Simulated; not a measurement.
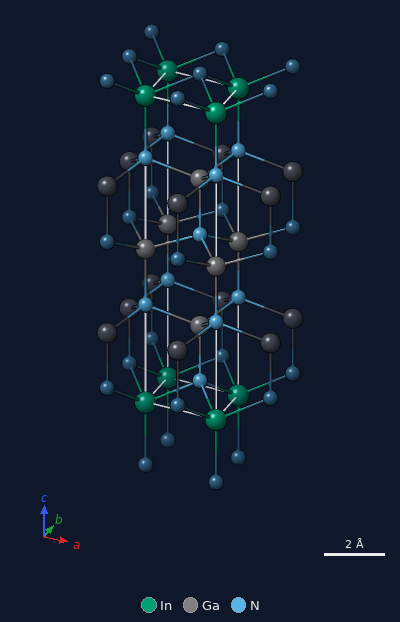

Figure 1. The structure as given in the input (ball-and-stick view of the cell of the calculation, seen slightly off an axis; neighbours outside the cell are drawn fainter). Near neighbours in the crystal (not all of them lie inside the picture): In has 4 N at 2.08 to 2.18 Å; Ga has 4 N at 1.92 to 1.98 Å; N has 1 Ga at 1.92 Å and 3 In at 2.08 Å; N has 4 Ga at 1.95 to 1.98 Å; N has 3 Ga at 1.98 Å and 1 In at 2.18 Å.

Single-point calculation of InGa$_{3}$N$_{4}$

- system: InGa$_{3}$N$_{4}$ (P3m1, 8 atoms in the cell)
- method: DFT, r2SCAN, plane waves, PAW, spin-polarised

The structure derives from a Materials Project entry.

**What the program printed**
```
Engine: dft, x86_64-unknown-linux-gnu
Pseudopotentials: kind: paw
Pseudopotential: In, paw, valence charge 13, recommended cutoff 500 eV (meta_gga), In.paw
Pseudopotential: Ga, paw, valence charge 13, recommended cutoff 500 eV (meta_gga), Ga.paw
Pseudopotential: N, paw, valence charge 5, recommended cutoff 500 eV (meta_gga), N.paw
Functional definition: r2SCAN
  parameter k0 = 0.174
  parameter k1 = 0.065
  parameter a1 = 4.9479
  exchange = r2scan_x(k0 = k0, k1 = k1, a1 = a1)
  correlation = r2scan_c
Crystal: 8 atoms, lattice volume = 99.071 Å³
Basis set: ecut = 500 eV, 2457 PW (Γ), exchange–correlation on 96×96×320 points (64 copies of the dense FFT grid, shifted against one another)
Bands: 50, of which v1, the nominal top of the filled ones, is band 36 counted from 1 (35 counted from 0)
Symmetry: 6 space group operations
Space group: P3m1 (ITA 156), of the structure as read, at distance tolerance 4.6e-5 Å
Magnetic group: BNS 156.49 (UNI 1279), of the structure as read, at distance tolerance 4.6e-5 Å
k-points: 69 of 576 (time reversal used)
Non-local potential: In, projectors of the file, l = 0: 2, l = 1: 2, l = 2: 2, l = 3: 2
Non-local potential: Ga, projectors of the file, l = 0: 2, l = 1: 2, l = 2: 3, l = 3: 1
Non-local potential: N, projectors of the file, l = 0: 2, l = 1: 2, l = 2: 1
PAW form: soft (Blöchl's): semilocal exchange-correlation on the pseudo side does not see the compensation charge
PAW frozen core: In, regenerated for the run's functional (the file was generated under x = pbe(κ = 0.804, μ = 0.2195149727645171), c = pbe(β = 0.06672455060314922))
PAW frozen core: Ga, regenerated for the run's functional (the file was generated under x = pbe(κ = 0.804, μ = 0.2195149727645171), c = pbe(β = 0.06672455060314922))
PAW frozen core: N, regenerated for the run's functional (the file was generated under x = pbe(κ = 0.804, μ = 0.2195149727645171), c = pbe(β = 0.06672455060314922))
PAW one-centre angular grid: In, 590 points (default); XC on 289 of its mesh's 2783 points in the sphere
PAW one-centre angular grid: Ga, 590 points (default); XC on 160 Gauss nodes
PAW one-centre angular grid: N, 302 points (default); XC on 160 Gauss nodes
Initial density: superposition of atomic densities (chi_scale 0.1, normalization cell, long waves kept (reshape's long-wave potential 0.45 eV rms))
Starting moments: Σ|m| = 11 μB on 8 of 8 sites
Initial wavefunctions: pseudopotential atomic-orbital guess
Functional: x = r2scan, c = r2scan; τ floored in thin density (d = 2e-4 eV/Å³)
SCF iter   1: F=—  HF=-18521.159602 eV  |F-HF|=—  |Δ(HF+E_count)|=         —  Δρ=1.72e-1 (↑1.13e-1 ↓1.72e-1)  dr2=8.76e0  dr2_τ=4.42e-1  dr2_m=1.72e1  M=0.071 μB ∫|m|=1.596 μB  β_m=0.30  ethr=3.10e-3  ⟨swp⟩=6.2  Hψ=24780  notcnv=0
preconditioner: auto → Kerker (q_TF=auto, 2.587 Å⁻¹)  [metal: Δε(μ)=0.012 eV  Ē_g=19.031 eV  σ=0.020 eV  W_gap=0.30  n_scr=38 (ndim 8)  ℏωp=31.7 eV  f_vac=0.000  D(μ)=1.25/eV (n_scr^D=4)]
spin=Collinear: Kerker preconditioning applied to the charge; magnetization (m = ρ↑ − ρ↓) channel mixes plain (no charge-response kernel on spin).
SCF iter   2: F=—  HF=-18522.380987 eV  |F-HF|=—  |Δ(HF+E_count)|=    1.22e0  Δρ=1.21e-1 (↑8.22e-2 ↓1.21e-1)  dr2=4.01e0  dr2_τ=3.21e-2  dr2_m=8.81e0  M=0.003 μB ∫|m|=1.132 μB  β_m=0.30  ethr=3.10e-3  ⟨swp⟩=2.2  Hψ=10499  notcnv=0  defer=782  κ⁻¹=1.0e0(r=1)
preconditioner: auto → Resta (q_TF=auto, 2.587 Å⁻¹)  ε∞=3.8  [insulator: Δε(μ)=0.163 eV  Ē_g=18.929 eV  σ=0.020 eV  W_gap=0.60  n_scr=38 (ndim 8)  ℏωp=31.7 eV  f_vac=0.000  D(μ)=0.15/eV (n_scr^D=0)  ε∞_Penn≈3.8]
spin=Collinear: Resta preconditioning applied to the charge; magnetization (m = ρ↑ − ρ↓) channel mixes plain (no charge-response kernel on spin).
SCF iter   3: F=—  HF=-18523.700873 eV  |F-HF|=—  |Δ(HF+E_count)|=    1.32e0  Δρ=7.21e-2 (↑7.09e-2 ↓7.21e-2)  dr2=4.83e-1  dr2_τ=3.45e-2  dr2_m=4.49e0  M=0.003 μB ∫|m|=0.925 μB  β_m=0.30  ethr=3.10e-3  ⟨swp⟩=2.7  Hψ=11272  notcnv=0  defer=782  κ⁻¹=9.8e-3(r=2)
SCF iter   4: F=—  HF=-18524.613671 eV  |F-HF|=—  |Δ(HF+E_count)|=   9.13e-1  Δρ=5.10e-2 (↑5.05e-2 ↓5.10e-2)  dr2=1.26e-1  dr2_τ=7.11e-3  dr2_m=2.31e0  M=0.000 μB ∫|m|=0.746 μB  β_m=0.30  ethr=6.70e-4  ⟨swp⟩=2.2  Hψ=9318  notcnv=0  defer=747  κ⁻¹=7.7e-3(r=3)
SCF iter   5: F=—  HF=-18525.030045 eV  |F-HF|=—  |Δ(HF+E_count)|=   4.16e-1  Δρ=3.72e-2 (↑3.72e-2 ↓3.52e-2)  dr2=1.83e-2  dr2_τ=3.49e-3  dr2_m=1.18e0  M=0.000 μB ∫|m|=0.615 μB  β_m=0.30  ethr=1.74e-4  ⟨swp⟩=3.1  Hψ=10163  notcnv=0  defer=745  κ⁻¹=5.1e-4(r=4)
SCF iter   6: F=—  HF=-18525.238020 eV  |F-HF|=—  |Δ(HF+E_count)|=   2.08e-1  Δρ=2.64e-2 (↑2.56e-2 ↓2.64e-2)  dr2=5.79e-3  dr2_τ=2.09e-3  dr2_m=6.15e-1  M=0.000 μB ∫|m|=0.508 μB  β_m=0.30  ethr=2.54e-5  ⟨swp⟩=2.9  Hψ=13026  notcnv=0  defer=748  κ⁻¹=2.0e-5(r=5)
SCF iter   7: F=—  HF=-18525.343813 eV  |F-HF|=—  |Δ(HF+E_count)|=   1.06e-1  Δρ=1.94e-2 (↑1.94e-2 ↓1.84e-2)  dr2=1.62e-3  dr2_τ=1.32e-3  dr2_m=3.24e-1  M=0.000 μB ∫|m|=0.420 μB  β_m=0.30  ethr=8.04e-6  ⟨swp⟩=2.7  Hψ=12727  notcnv=0  defer=751
Mixer restart at iter 7: flushing history
spin-set hold released at iteration 7 (site moments contracting): the magnetisation degrees of freedom join the quasi-Newton model from the next iteration; the mixer history was flushed
SCF iter   8: F=—  HF=-18525.400836 eV  |F-HF|=—  |Δ(HF+E_count)|=   5.70e-2  Δρ=1.40e-2 (↑1.40e-2 ↓1.36e-2)  dr2=4.27e-4  dr2_τ=7.92e-4  dr2_m=1.73e-1  M=0.000 μB ∫|m|=0.347 μB  β_m=0.30  ethr=2.25e-6  ⟨swp⟩=2.3  Hψ=12754  notcnv=0  defer=750  κ⁻¹=1.0e0(r=1)
SCF iter   9: F=—  HF=-18525.472719 eV  |F-HF|=—  |Δ(HF+E_count)|=   7.19e-2  Δρ=2.11e-3 (↑1.78e-3 ↓2.11e-3)  dr2=1.70e-4  dr2_τ=6.94e-5  dr2_m=3.43e-3  M=0.000 μB ∫|m|=0.131 μB  β_m=0.30  ethr=5.93e-7  ⟨swp⟩=3.1  Hψ=17039  notcnv=0  defer=751  κ⁻¹=1.4e-3(r=2)
SCF iter  10: F=—  HF=-18525.475982 eV  |F-HF|=—  |Δ(HF+E_count)|=   3.26e-3  Δρ=1.38e-3 (↑1.32e-3 ↓1.38e-3)  dr2=1.14e-5  dr2_τ=2.82e-5  dr2_m=1.65e-3  M=0.000 μB ∫|m|=0.090 μB  β_m=0.30  ethr=2.36e-7  ⟨swp⟩=2.8  Hψ=12592  notcnv=0  defer=749  κ⁻¹=8.6e-4(r=3)
SCF iter  11: F=—  HF=-18525.478940 eV  |F-HF|=—  |Δ(HF+E_count)|=   2.96e-3  Δρ=3.89e-4 (↑3.89e-4 ↓2.17e-4)  dr2=5.81e-5  dr2_τ=1.61e-6  dr2_m=7.59e-5  M=0.000 μB ∫|m|=0.019 μB  β_m=0.30  ethr=1.58e-8  ⟨swp⟩=3.9  Hψ=18114  notcnv=0  defer=749  κ⁻¹=1.5e-4(r=4)
SCF iter  12: F=—  HF=-18525.479067 eV  |F-HF|=—  |Δ(HF+E_count)|=   1.27e-4  Δρ=4.57e-5 (↑4.26e-5 ↓4.57e-5)  dr2=1.48e-6  dr2_τ=4.18e-8  dr2_m=1.32e-6  M=0.000 μB ∫|m|=0.002 μB  β_m=0.30  ethr=1.58e-8  ⟨swp⟩=3.0  Hψ=12738  notcnv=0  defer=749  κ⁻¹=5.1e-6(r=5)
SCF iter  13: F=—  HF=-18525.479070 eV  |F-HF|=—  |Δ(HF+E_count)|=   2.25e-6  Δρ=2.35e-5 (↑2.21e-5 ↓2.35e-5)  dr2=1.35e-7  dr2_τ=6.71e-9  dr2_m=4.30e-7  M=0.000 μB ∫|m|=0.001 μB  β_m=0.30  ethr=2.05e-9  ⟨swp⟩=2.0  Hψ=11145  notcnv=0  defer=749  κ⁻¹=6.5e-7(r=6)
SCF iter  14: F=—  HF=-18525.479070 eV  |F-HF|=—  |Δ(HF+E_count)|=   7.79e-7  Δρ=1.42e-5 (↑1.41e-5 ↓1.42e-5)  dr2=3.13e-8  dr2_τ=3.35e-9  dr2_m=1.69e-7  M=0.000 μB ∫|m|=0.001 μB  β_m=0.30  ethr=1.39e-10  ⟨swp⟩=10.4  Hψ=31182  notcnv=0  κ⁻¹=2.7e-7(r=7)
SCF iter  15: F=—  HF=-18525.479071 eV  |F-HF|=—  |Δ(HF+E_count)|=   4.59e-7  Δρ=4.74e-6 (↑4.73e-6 ↓4.74e-6)  dr2=1.72e-9  dr2_τ=3.01e-10  dr2_m=1.98e-8  M=0.000 μB ∫|m|=0.000 μB  β_m=0.30  ethr=4.34e-11  ⟨swp⟩=5.0  Hψ=26572  notcnv=0  κ⁻¹=9.6e-9(r=8)
SCF iter  16: F=—  HF=-18525.479071 eV  |F-HF|=—  |Δ(HF+E_count)|=   1.92e-8  Δρ=2.82e-6 (↑2.56e-6 ↓2.82e-6)  dr2=3.94e-10  dr2_τ=1.02e-10  dr2_m=6.40e-9  M=0.000 μB ∫|m|=0.000 μB  β_m=0.30  ethr=2.39e-12  ⟨swp⟩=3.0  Hψ=17376  notcnv=0  κ⁻¹=5.9e-9(r=8)
SCF iter  17: F=—  HF=-18525.479071 eV  |F-HF|=—  |Δ(HF+E_count)|=   8.12e-9  Δρ=7.08e-7 (↑7.03e-7 ↓7.08e-7)  dr2=2.80e-10  dr2_τ=8.02e-12  dr2_m=3.76e-10  M=0.000 μB ∫|m|=0.000 μB  β_m=0.30  ethr=1.00e-12  ⟨swp⟩=3.0  Hψ=17333  notcnv=0  κ⁻¹=1.3e-7(r=8)
SCF iter  18: F=-18525.479071 eV  HF=-18525.479071 eV  |F-HF|=1.13e-10  |Δ(HF+E_count)|=  4.84e-10  Δρ=3.65e-7 (↑3.65e-7 ↓2.86e-7)  dr2=5.55e-11  dr2_τ=1.47e-12  dr2_m=6.84e-11  M=0.000 μB ∫|m|=0.000 μB  ethr=1.00e-12  ⟨swp⟩=2.6  Hψ=12631  notcnv=0
SCF 1 converged in 18 iterations: F = -18525.479071 eV  dr2 = 5.55e-11
  greatest PAW one-centre occupation: 0.995 electrons in one spin orbital (limit 2), on the Ga atom at site 1 (counted from 0), in its partial waves of l = 2
```

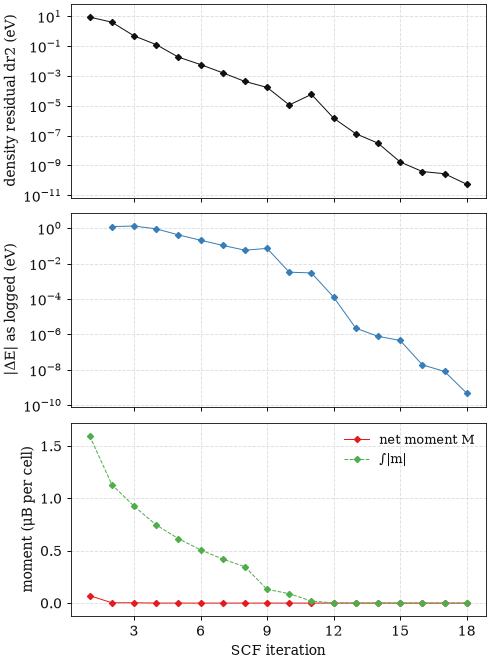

Figure 2. Convergence of the self-consistent field: density residual dr2, size of the energy change and magnetic moment against the SCF iteration. The residual comes down, with one marked jump up, by a factor of about 5, at step 11. The net moment stays at 0.0 μB per cell, and ∫|m| falls to zero.

```
WARN: the starting moments were not kept: the SCF closed with an absolute magnetisation of 1.7e-5 μB, where they sum to 11 μB in size (8 sites). That is at most 0.1 of that sum. Measured as dr2_m measures the in/out step, that magnetisation stands 3.4e-11 eV from none, at or under the dr2_threshold of 1.0e-7 eV: it is no larger than a step whose dr2_m would equal this threshold. The system may hold no moment; this SCF shows only that its start led to no more than that. To try another start: raise the starting moments (crystal.atoms[].spin, magnetization.per_species, magnetization.initial_magnetization, or on a non-collinear deck that types none of these the spinor_matrix: blocks that start its atoms; where the total moment is fixed, keep their sum and leave initial_magnetization as it is; typed ones take the place of any that the run laid by itself, positive ones on a crystal's lanthanoids without a Hubbard term where scf.initial_density.shell_occupations: [] is typed) or, if the notice of its spin-set hold's release reads "site moments contracting" or "site moments show no strong build", lengthen the hold (scf.mixing.spin_hold: { on: { confirm: 4 } }). Each may lead to a state that holds a moment. A second SCF, from the converged charge density, with the starting moments and any scf.initial_density.shell_occupations laid on it anew, would have followed, and was not run: the deck does not ask for one (magnetization.retry_lost_moments is false, the default). To let it run, set magnetization.retry_lost_moments: true and run the deck again, where that key's refused combinations let it; where memory then withholds it, that run's warning says so.
this state was not tested for a lower state beside it, because the mixer in use, unlike msr1, does not test its closes by its own steps (another_mixer; see scf.mixing.algorithm and scf.lower_state_search)
SCF converged after 18 iterations
Magnetization: 0.0000 μB (36.0000 up, 36.0000 down)
Absolute magnetization: 0.0000 μB (∫|ρ↑−ρ↓|, with the PAW one-centre terms)
Spin contamination: 0.0000 ħ² per cell (⟨S²⟩ above its minimum at these occupations)
Per-site moments (μB) at R_I (Å): [(1.3723520386288016e-7, 0.8582127888222774), (3.5283980495292636e-7, 0.7931546103837552), (3.9803019633890206e-7, 0.8035359152860031), (1.9421396230866864e-7, 0.8032839454375758), (-8.451607334970761e-7, 0.7931546103837552), (2.119662459297089e-6, 0.8035359152860031), (-1.8676738977829075e-6, 0.8032839454375758), (-2.8826440988895415e-6, 0.8183830838821042)]
Free energy (F): -18525.479071 eV
Harris-Foulkes:  -18525.479071 eV  (|F-HF|=1.13e-10)
Internal energy: -18525.479071 eV  (E = F + TS)
E sigma→0 (E₀):  -18525.479071 eV
Fermi energy:    10.295041 eV
--- Per-component energies (eV) ---
  E_band       = -57.271274
  E_kinetic    = 1114.861081
  E_local      = -7246.635007  (includes V_loc(G=0)·N_el)
  E_nonlocal   = 1845.189139
  E_hartree    = 3254.917728
  E_xc         = -624.192553
  E_vxc        = -619.637580  (∫ρ·V_xc dr)
  E_paw        = -10729.574241  (= ΣΔE_a)
  E_vpaw       = -1696.396264  (= ΣTr[D̂ρ^β])
  E_aug_tail   = -0.000043  (compensation charges beyond the density's cutoff)
  E_vtau       = 35.512534  (kinetic-family band-sum trace: ∫τ·v_τ [+ j·A + Jᵃ·Aᵃ] dr)
  E_ewald      = -6138.933253
  E_core_change = -1.111922  (= ΣΔE_core)
  E_smearing   = -0.000000  (= −TS)
  E_closure    = -0.000000  (closes the sum)
  Σ components = -18525.479071   (vs F -18525.479071, Δ=0.00e0)
--- Forces (eV/Å), atoms counted from 1 ---
  atom   1  In     0.00000000     0.00000000    -0.00214479
  atom   2  Ga     0.00000000    -0.00000000    -0.00195446
  atom   3  Ga    -0.00000000    -0.00000000    -0.00153323
  atom   4  Ga     0.00000000     0.00000000    -0.00151215
  atom   5  N      0.00000000     0.00000000     0.00228325
  atom   6  N      0.00000000    -0.00000000     0.00121151
  atom   7  N     -0.00000000     0.00000000     0.00195381
  atom   8  N      0.00000000     0.00000000     0.00168277
  max |Σ_I F_I| component: 1.33e-5 eV/Å
--- Stress (GPa, compression-positive) ---
       -0.004772       0.000000       0.000000
        0.000000      -0.004772       0.000000
        0.000000       0.000000      -0.020116
  P = ⅓ Tr σ = -0.0099 GPa (-0.099 kbar)
--- Band table (eV; the first three rows and the last of 138) ---
  k-point 0 ↑: bands = ["-7.0089", "-6.5783", "-6.4243", "-6.2007", "-4.6194", "-4.6194", "-4.5162", "-4.5009", "-4.5009", "-4.3568", "-4.3568", "-4.3516", "-4.3516", "-4.3067", "-4.3067", "-4.2025", "-4.2025", "-4.1055", "-4.0596", "-4.0596", "-4.0223", "-3.8224", "-3.8224", "-2.8183", "2.5635", "5.4606", "5.6680", "8.2510", "8.2510", "8.7185", "8.7185", "9.0226", "9.0226", "9.3227", "9.7593", "9.7593", "10.8305", "13.3708", "13.6327", "13.8126", "17.2006", "18.7306", "19.1523", "19.4724", "19.4724", "19.9864", "19.9864", "20.6635", "20.6635", "20.7719"]
  k-point 1 ↑: bands = ["-6.9890", "-6.6322", "-6.3968", "-6.1982", "-4.6195", "-4.6195", "-4.5039", "-4.5010", "-4.5010", "-4.3606", "-4.3606", "-4.3461", "-4.3461", "-4.3084", "-4.3084", "-4.2836", "-4.2027", "-4.2027", "-4.0595", "-4.0595", "-3.8224", "-3.8224", "-3.7382", "-2.9607", "2.8258", "4.4759", "6.6902", "8.2669", "8.2669", "8.6647", "8.6647", "8.7771", "9.0701", "9.0701", "9.7499", "9.7499", "11.2956", "13.0016", "13.6336", "13.9571", "17.2679", "18.9034", "19.1544", "19.4651", "19.4651", "19.9638", "19.9638", "20.3908", "20.7351", "20.7351"]
  k-point 2 ↑: bands = ["-6.9646", "-6.6814", "-6.3784", "-6.1955", "-4.6195", "-4.6195", "-4.5010", "-4.5010", "-4.4824", "-4.3708", "-4.3626", "-4.3626", "-4.3421", "-4.3421", "-4.3102", "-4.3102", "-4.2028", "-4.2028", "-4.0594", "-4.0594", "-3.8224", "-3.8224", "-3.4384", "-3.2181", "3.4825", "3.5594", "7.7211", "7.8493", "8.2855", "8.2855", "8.6166", "8.6166", "9.1096", "9.1096", "9.7399", "9.7399", "11.8211", "12.5525", "13.6330", "14.0333", "17.3358", "19.0122", "19.4359", "19.4578", "19.4578", "19.8129", "19.9440", "19.9440", "20.8096", "20.8096"]
  k-point 68 ↓: bands = ["-6.3905", "-6.1748", "-6.1687", "-6.0110", "-4.5498", "-4.4584", "-4.4467", "-4.4112", "-4.3746", "-4.3006", "-4.2942", "-4.2699", "-4.2077", "-4.2024", "-4.1311", "-4.1115", "-4.0537", "-4.0065", "-3.9445", "-3.9041", "-2.7354", "-2.6129", "-2.5560", "-1.6252", "3.4633", "3.5874", "3.7681", "4.4211", "4.5837", "4.8512", "6.2671", "6.7054", "7.0515", "7.3452", "7.3758", "7.4581", "15.0363", "15.9012", "16.0716", "16.2049", "17.0008", "17.2150", "17.6643", "18.1296", "18.2921", "18.7307", "19.0024", "20.0378", "21.9543", "23.0637"]
```

This output came from the following input.

**Input**
```yaml
crystal:
  lattice:
    - [3.266896397, 0.0, 0.0]
    - [-1.6334481985, 2.8292152713, 0.0]
    - [0.0, 0.0, 10.7187527846]
  atoms:
    - { symbol: In, position: [0.0, 0.0, 0.9981797122], spin: 1.0 }
    - { symbol: Ga, position: [0.6666666667, 0.3333333333, 0.2594853146], spin: 1.0 }
    - { symbol: Ga, position: [0.6666666667, 0.3333333333, 0.7377092302], spin: 1.0 }
    - { symbol: Ga, position: [0.0, 0.0, 0.4984600073], spin: 2.0 }
    - { symbol: "N", position: [0.6666666667, 0.3333333333, 0.0800988604], spin: 2.0 }
    - { symbol: "N", position: [0.6666666667, 0.3333333333, 0.5559748536], spin: 2.0 }
    - { symbol: "N", position: [0.0, 0.0, 0.3167826183], spin: 1.0 }
    - { symbol: "N", position: [0.0, 0.0, 0.7951104033], spin: 1.0 }
basis:
  ecutwfc: 500
kpoints:
  mp_grid: { grid: [12, 12, 4] }
hamiltonian:
  xc: r2scan
scf:
  occupations: { method: gaussian, width: 0.02 }
output:
  forces: true
  eigenvalues: true
  stress: true
magnetization:
  spin_polarized: true
```

Command:
```bash
dft run input.yaml --threads 2 --pin off --max-ram 5120MiB --backend cpu --events-out ev --progress --plain --runs-dir out
```

**Summary**

```csv
quantity,value
outcome,converged
space group (tolerance 0.01 Å),P3m1 (156)
electrons treated,72
free energy,−18525.4791 eV
Fermi energy,10.295 eV
gap on the k-point mesh,1.07 eV
net moment of the cell,0.00 μB
integrated absolute moment,0.00 μB
pressure,−0.01 GPa
largest force (length of the vector),0.002 eV/Å
hardware,"2 threads of AMD EPYC (Zen 3), 32 GiB of memory available, shared host"
wall time,2.1 min (CPU time 4.2 min)
peak memory,0.99 GiB
```

**Remarks**

Settings chosen away from the usual ones: magnetization set to {"spin_polarized": true}. Warnings of the run: some starting moments were not kept; the state was not tested for a lower one.
